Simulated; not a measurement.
**Run report: CH₅F₂NOSi, molecular dynamics (part 1 of 2)**

System: CH₅F₂NOSi.
Method: RKS BLYP-d3bj/6-31G*.

The geometry comes from this level: PBE0-D4/def2-TZVP. Figures and captions count atoms from 1; the log counts them from 0 in places.

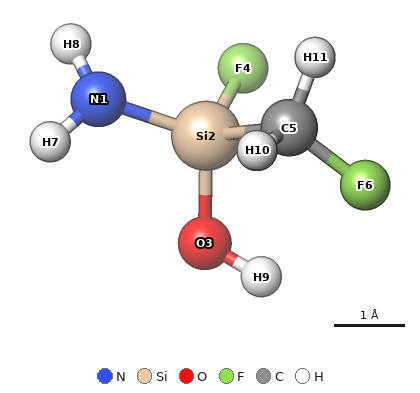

The structure as given in the input (ball-and-stick view, seen at a tilt; atoms are numbered from 1 in the order of the input).

### Input
```yaml
crystal:
  periodic: [false, false, false]
  atoms:
    - {symbol: N, position_ang: [-0.988280, -1.473205, -0.208174]}
    - {symbol: Si, position_ang: [-0.168521, -0.164946, 0.477501]}
    - {symbol: O, position_ang: [-1.209632, 1.025528, 0.868013]}
    - {symbol: F, position_ang: [0.590189, -0.742007, 1.756949]}
    - {symbol: C, position_ang: [1.136282, 0.586605, -0.649609]}
    - {symbol: F, position_ang: [1.443486, 1.879851, -0.205193]}
    - {symbol: H, position_ang: [-1.818227, -1.355045, -0.763073]}
    - {symbol: H, position_ang: [-0.916884, -2.394709, 0.187708]}
    - {symbol: H, position_ang: [-0.836992, 1.910095, 0.903428]}
    - {symbol: H, position_ang: [0.770968, 0.665526, -1.679005]}
    - {symbol: H, position_ang: [2.063108, 0.005205, -0.668046]}
basis:
  gaussian: {orbitals: "6-31G*"}
hamiltonian: {xc: {name: BLYP}, dispersion: d3bj}
md: {timestep: 1 fs, n_steps: 20, ensemble: nvt_langevin, temperature: 300, initial_velocities: maxwell_boltzmann, friction: 0.01, seed: 436}
```

Run on 4 threads of Intel Xeon, 15 GiB of memory available, shared host.

Launch command:
```bash
dft run in.yaml --threads 4 --pin off --events-out ev --progress --plain --max-ram 10444MiB
```

### What the program printed
```
Functional definition: BLYP
  name "BLYP"
  cite "Becke, Phys. Rev. A 38, 3098 (1988) doi:10.1103/PhysRevA.38.3098"
  cite "Lee, Yang & Parr, Phys. Rev. B 37, 785 (1988) doi:10.1103/PhysRevB.37.785"
  parameter beta = 0.0042
  parameter a = 0.04918
  parameter b = 0.132
  parameter c = 0.2533
  parameter d = 0.349
  exchange = b88_x(beta = beta)
  correlation = lyp_c(a = a, b = b, c = c, d = d)
1164 factors; their error is unknown
mean field evaluation 1: about -17951.8424 eV, gradient 9.3e1 eV
mean field evaluation 2: about -17917.0814 eV, gradient 1.6e2 eV
mean field evaluation 4: about -17967.2519 eV, gradient 9.8e0 eV
mean field evaluation 8: about -17967.4213 eV, gradient 1.6e-1 eV
mean field evaluation 16: about -17967.3415 eV, gradient 2.7e-4 eV
mean field -17967.34150900 eV, -660.2876217543 hartree, gradient 2.0e-5 eV, S^2 0.000000; 0 other end points of the search recorded, 0 dependent functions left out
the calculation of the forces begins
reference -17967.34180862 eV, -660.2876327651 hartree; 29, 29 occupied and 75, 75 virtual orbitals, 1164 factors
md step     0: t =     0.00 fs  T =   272.7 K  F+E_penalty+E_count = -17967.79871429 eV  E_kin = 0.387780 eV  (28 SCF iters)
these checks for a lower state are left out or cut short: starts, cluster_reference, orbital_swaps, neighbouring_geometries, increment
1164 factors; their error is unknown
mean field -17967.34901300 eV, -660.2878975213 hartree, gradient 8.7e-6 eV, S^2 0.000000; 0 other end points of the search recorded, 0 dependent functions left out
[... from here on the field's lines of each further geometry are left out, up to the last ...]
md step     1: t =     1.00 fs  T =   293.7 K  F+E_penalty+E_count = -17967.80529763 eV  E_kin = 0.417648 eV  (31 SCF iters, 3 dispersion substeps)
md step     2: t =     2.00 fs  T =   297.3 K  F+E_penalty+E_count = -17967.77245852 eV  E_kin = 0.422702 eV  (31 SCF iters, 3 dispersion substeps)
md step     3: t =     3.00 fs  T =   271.1 K  F+E_penalty+E_count = -17967.75771582 eV  E_kin = 0.385399 eV  (31 SCF iters, 3 dispersion substeps)
md step     4: t =     4.00 fs  T =   294.3 K  F+E_penalty+E_count = -17967.76199704 eV  E_kin = 0.418441 eV  (31 SCF iters, 3 dispersion substeps)
md step     5: t =     5.00 fs  T =   297.2 K  F+E_penalty+E_count = -17967.75649949 eV  E_kin = 0.422548 eV  (31 SCF iters, 3 dispersion substeps)
md step     6: t =     6.00 fs  T =   251.8 K  F+E_penalty+E_count = -17967.72817735 eV  E_kin = 0.357994 eV  (31 SCF iters, 3 dispersion substeps)
md step     7: t =     7.00 fs  T =   252.0 K  F+E_penalty+E_count = -17967.70907167 eV  E_kin = 0.358303 eV  (31 SCF iters, 3 dispersion substeps)
md step     8: t =     8.00 fs  T =   248.0 K  F+E_penalty+E_count = -17967.71955987 eV  E_kin = 0.352679 eV  (31 SCF iters, 3 dispersion substeps)
md step     9: t =     9.00 fs  T =   249.8 K  F+E_penalty+E_count = -17967.72618935 eV  E_kin = 0.355114 eV  (31 SCF iters, 3 dispersion substeps)
md step    10: t =    10.00 fs  T =   207.8 K  F+E_penalty+E_count = -17967.69751466 eV  E_kin = 0.295497 eV  (30 SCF iters, 3 dispersion substeps)
md step    11: t =    11.00 fs  T =   189.6 K  F+E_penalty+E_count = -17967.66518216 eV  E_kin = 0.269618 eV  (32 SCF iters, 3 dispersion substeps)
md step    12: t =    12.00 fs  T =   189.7 K  F+E_penalty+E_count = -17967.65416932 eV  E_kin = 0.269790 eV  (32 SCF iters, 3 dispersion substeps)
md step    13: t =    13.00 fs  T =   192.1 K  F+E_penalty+E_count = -17967.65319243 eV  E_kin = 0.273205 eV  (31 SCF iters, 3 dispersion substeps)
md step    14: t =    14.00 fs  T =   188.9 K  F+E_penalty+E_count = -17967.64244984 eV  E_kin = 0.268659 eV  (32 SCF iters, 3 dispersion substeps)
md step    15: t =    15.00 fs  T =   182.1 K  F+E_penalty+E_count = -17967.61511595 eV  E_kin = 0.258927 eV  (32 SCF iters, 3 dispersion substeps)
md step    16: t =    16.00 fs  T =   156.3 K  F+E_penalty+E_count = -17967.58251244 eV  E_kin = 0.222259 eV  (32 SCF iters, 3 dispersion substeps)
md step    17: t =    17.00 fs  T =   162.2 K  F+E_penalty+E_count = -17967.58415868 eV  E_kin = 0.230660 eV  (31 SCF iters, 3 dispersion substeps)
md step    18: t =    18.00 fs  T =   187.7 K  F+E_penalty+E_count = -17967.62459611 eV  E_kin = 0.266897 eV  (31 SCF iters, 3 dispersion substeps)
md step    19: t =    19.00 fs  T =   174.5 K  F+E_penalty+E_count = -17967.62653822 eV  E_kin = 0.248075 eV  (31 SCF iters, 3 dispersion substeps)
the calculation of the forces begins
reference -17967.14227474 eV, -660.2803000302 hartree; 29, 29 occupied and 75, 75 virtual orbitals, 1164 factors
1164 factors; their error is unknown
mean field evaluation 192: about -17967.2234 eV, gradient 1.2e-1 eV
mean field -17967.14197577 eV, -660.2802890434 hartree, gradient 1.7e-5 eV, S^2 0.000000; 1 other end points of the search recorded, 0 dependent functions left out
the calculation of the forces begins
reference -17967.14227474 eV, -660.2803000302 hartree; 29, 29 occupied and 75, 75 virtual orbitals, 1164 factors
md step    20: t =    20.00 fs  T =   161.7 K  F+E_penalty+E_count = -17967.58594755 eV  E_kin = 0.229868 eV  (30 SCF iters, 3 dispersion substeps)
```

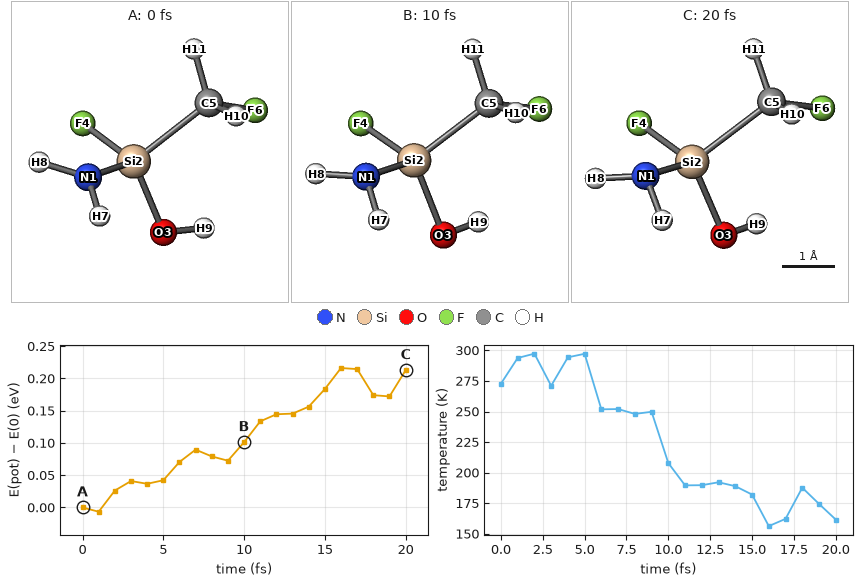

Frames of the molecular dynamics (ball-and-stick, seen at a tilt) above the curves, on which the letters mark them. The trajectory kept here has 21 frames over 20 fs. The temperature starts at 273 K, ranges from 156 to 297 K and averages 181 K over the second half. The potential energy ends 0.213 eV above its first value. After an unweighted best fit of the last frame on the first, the root-mean-square displacement is 0.15 Å, and H8 has moved furthest (0.24 Å).

```
Total energy: -17967.58624652 eV, -660.2966156921 hartree
Atom 0 at    -1.032720    -1.557916    -0.288182 Å, force     0.039123     2.695740    -1.027744 eV/Å
Atom 1 at    -0.187557    -0.189215     0.481075 Å, force     0.194371     0.499964     0.614340 eV/Å
Atom 2 at    -1.223155     1.103571     0.904315 Å, force     0.929475    -0.101009     0.138104 eV/Å
Atom 3 at     0.575882    -0.782155     1.838809 Å, force    -0.535730     0.256031    -0.931963 eV/Å
Atom 4 at     1.190346     0.600029    -0.668837 Å, force    -0.405169    -0.140547     1.285863 eV/Å
Atom 5 at     1.555305     1.948852    -0.293113 Å, force    -0.719230    -0.726395    -0.262487 eV/Å
Atom 6 at    -1.908613    -1.250837    -0.781797 Å, force     0.813917    -0.364027     0.386591 eV/Å
Atom 7 at    -1.261216    -2.293498     0.330686 Å, force    -0.343324    -1.282817     1.072889 eV/Å
Atom 8 at    -0.678896     1.908517     1.172375 Å, force    -0.545108    -0.859077    -0.439637 eV/Å
Atom 9 at     0.792879     0.537094    -1.687078 Å, force     0.296399     0.338613    -0.434825 eV/Å
Atom 10 at     2.103659     0.016056    -0.540318 Å, force     0.275276    -0.316476    -0.401129 eV/Å
Dipole moment:    -0.216435    -0.181856    -0.229911 e Å
```

### Trajectory as extended XYZ (Å, eV, eV/Å), 19 of the 21 frames kept, from step=0 to step=20
```
11
Properties=species:S:1:pos:R:3:forces:R:3 step=0 time_fs=0.0 energy=-17967.79871 temperature=272.7
N    -0.9883   -1.4732   -0.2082    0.0203  -0.2083  -0.3347
Si   -0.1685   -0.1649    0.4775    0.3770   0.1195  -0.4928
O    -1.2096    1.0255    0.8680   -1.1914   0.0286   0.2338
F     0.5902   -0.7420    1.7569    0.5937  -0.4256   0.9560
C     1.1363    0.5866   -0.6496   -0.0961  -0.4101  -0.1781
F     1.4435    1.8799   -0.2052    0.1582   0.9125   0.3922
H    -1.8182   -1.3550   -0.7631   -0.5026   0.0554  -0.3135
H    -0.9169   -2.3947    0.1877    0.0153  -0.5322   0.2352
H    -0.8370    1.9101    0.9034    0.4378   0.7779  -0.0278
H     0.7710    0.6655   -1.6790   -0.1094  -0.0498  -0.3991
H     2.0631    0.0052   -0.6680    0.2972  -0.2680  -0.0713
11
Properties=species:S:1:pos:R:3:forces:R:3 step=1 time_fs=1.0 energy=-17967.80530 temperature=293.7
N    -0.9913   -1.4816   -0.2134   -0.2668   0.8813  -0.8398
Si   -0.1666   -0.1643    0.4771    0.0620  -0.0441  -0.4339
O    -1.2136    1.0276    0.8712   -0.5097   1.2704   0.2732
F     0.5888   -0.7429    1.7615    0.5529  -0.3954   0.8576
C     1.1348    0.5883   -0.6425   -0.1033  -0.4006  -0.8993
F     1.4490    1.8812   -0.2126    0.1712   0.9477   0.4711
H    -1.8323   -1.3417   -0.7725    0.0094  -0.1007   0.0542
H    -0.9316   -2.3806    0.1988   -0.0279  -1.2026   0.5024
H    -0.8072    1.9317    0.9252   -0.1542  -0.5854  -0.1073
H     0.7809    0.6679   -1.6950   -0.0269  -0.1237   0.1332
H     2.0589    0.0007   -0.6691    0.2933  -0.2469  -0.0113
11
Properties=species:S:1:pos:R:3:forces:R:3 step=2 time_fs=2.0 energy=-17967.77246 temperature=297.3
N    -0.9954   -1.4895   -0.2196   -0.3645   1.2873  -0.9842
Si   -0.1640   -0.1638    0.4765   -0.2879  -0.2070  -0.3377
O    -1.2178    1.0302    0.8747    0.0414   1.9570   0.3071
F     0.5878   -0.7441    1.7665    0.5028  -0.3569   0.7414
C     1.1332    0.5902   -0.6358    0.0216  -0.4059  -1.4804
F     1.4546    1.8833   -0.2202    0.1682   0.9645   0.5422
H    -1.8457   -1.3288   -0.7809    0.3962  -0.2603   0.3467
H    -0.9471   -2.3778    0.2177   -0.1293  -1.1868   0.4813
H    -0.7785    1.9457    0.9455   -0.5818  -1.4047  -0.1892
H     0.7923    0.6693   -1.7077   -0.0058  -0.1802   0.5212
H     2.0571   -0.0024   -0.6701    0.2392  -0.2069   0.0516
11
Properties=species:S:1:pos:R:3:forces:R:3 step=3 time_fs=3.0 energy=-17967.75772 temperature=271.1
N    -1.0002   -1.4968   -0.2260   -0.2495   0.9384  -0.6570
Si   -0.1611   -0.1633    0.4756   -0.6467  -0.3869  -0.2114
O    -1.2217    1.0336    0.8784    0.3818   2.0248   0.2962
F     0.5870   -0.7456    1.7711    0.4530  -0.3124   0.6274
C     1.1315    0.5915   -0.6300    0.2977  -0.4270  -1.8467
F     1.4604    1.8859   -0.2279    0.1415   0.9608   0.6001
H    -1.8561   -1.3166   -0.7845    0.5653  -0.3801   0.4946
H    -0.9663   -2.3886    0.2425   -0.2366  -0.4619   0.1134
H    -0.7557    1.9445    0.9631   -0.7704  -1.5957  -0.2311
H     0.8043    0.6687   -1.7135   -0.0430  -0.2151   0.7034
H     2.0597   -0.0039   -0.6701    0.1068  -0.1450   0.1111
11
Properties=species:S:1:pos:R:3:forces:R:3 step=4 time_fs=4.0 energy=-17967.76200 temperature=294.3
N    -1.0057   -1.5036   -0.2329    0.1240   0.2911   0.0072
Si   -0.1582   -0.1626    0.4745   -0.9950  -0.5820  -0.0705
O    -1.2248    1.0385    0.8818    0.4827   1.5505   0.2314
F     0.5859   -0.7473    1.7758    0.3995  -0.2603   0.5084
C     1.1301    0.5920   -0.6261    0.6400  -0.4436  -1.9764
F     1.4660    1.8888   -0.2352    0.1021   0.9177   0.6356
H    -1.8599   -1.3078   -0.7821    0.4161  -0.4170   0.4304
H    -0.9879   -2.4061    0.2690   -0.2949   0.4738  -0.3925
H    -0.7399    1.9276    0.9805   -0.7033  -1.2317  -0.2186
H     0.8154    0.6666   -1.7122   -0.1185  -0.2294   0.6858
H     2.0639   -0.0061   -0.6687   -0.0527  -0.0691   0.1591
11
Properties=species:S:1:pos:R:3:forces:R:3 step=6 time_fs=6.0 energy=-17967.72818 temperature=251.8
N    -1.0170   -1.5181   -0.2468    1.2038  -0.3667   1.2336
Si   -0.1533   -0.1618    0.4728   -1.6321  -0.9052   0.1766
O    -1.2289    1.0517    0.8885   -0.0600  -0.6149  -0.1113
F     0.5836   -0.7511    1.7849    0.2887  -0.1517   0.2717
C     1.1281    0.5902   -0.6235    1.1831  -0.3177  -1.7190
F     1.4770    1.8963   -0.2496   -0.0005   0.6696   0.6314
H    -1.8587   -1.3057   -0.7653   -0.4386  -0.2222  -0.0864
H    -1.0405   -2.4248    0.3071   -0.2178   1.3946  -0.9250
H    -0.7274    1.8706    1.0116    0.1926   0.7129   0.0265
H     0.8369    0.6569   -1.6986   -0.3387  -0.2056   0.2711
H     2.0652   -0.0139   -0.6633   -0.1805   0.0068   0.2308
```

Run time: the run behind this (11 atoms in its input) took 15 s (wall time) on 4 threads of Intel Xeon Platinum 8488C. The machine was shared, and the program was a development build.
